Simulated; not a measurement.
# The crystal structure of Si

Si (space group I4/mmm, No. 139); a = 3.271 Å and c = 2.610 Å. The picture shows the structure after relaxing cell and atoms with LDA.

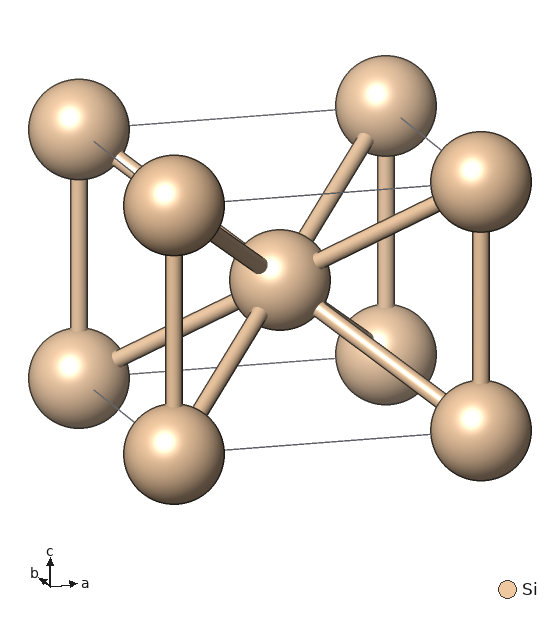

Each Si has ten Si neighbours, 2.61–2.66 Å away. The bonds link all atoms into one three-dimensional net.

The conventional cell holds 2 formula units in 27.9 Å³, which makes a density of 3.34 g/cm³. This is not the usual form of Si, which has the space group Fd3̄m.

Cost of the run (cell relaxation, LDA, Si, 1 atom, k-mesh 20×20×20, cutoff 420 eV): 8.9 s of wall time on 4 threads of Arm Neoverse V2, shared host.
